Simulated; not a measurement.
# H on the F site in KF: how the atoms around it move

H on the F site in KF, a crystal with space group Fm3̄m: charge state +1, in a supercell of 54 atoms whose total spin moment was set to 1 μB. The atoms were relaxed with PBEsol.

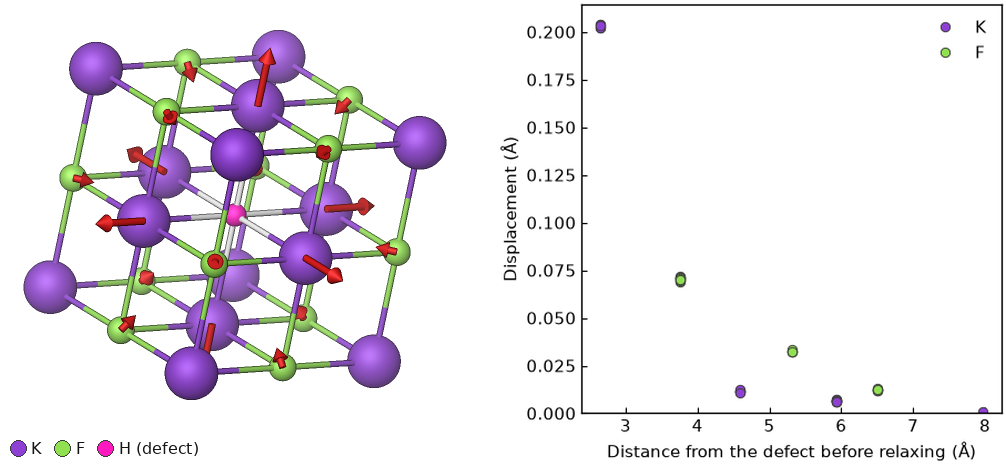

Left: the surroundings of the defect before relaxing, with arrows 7 times as long as the displacements. Right: how far each other atom moves.

The nearest neighbours of the H atom are six K. Their distance from it grows from 2.65 to 2.86 Å on average. The largest displacement of another atom is 0.20 Å; beyond 5.6 Å, half the shortest distance between a defect and its periodic image, no atom moves by more than 0.02 Å.

The run (relaxation of atoms, PBEsol, spin-polarised, K27HF26, 54 atoms, charge +1, k-mesh 1×1×1, cutoff 420 eV) took 1.9 min on 4 threads of Intel Xeon Platinum 8259CL at 2.50GHz (Skylake/Cascade Lake), shared host.
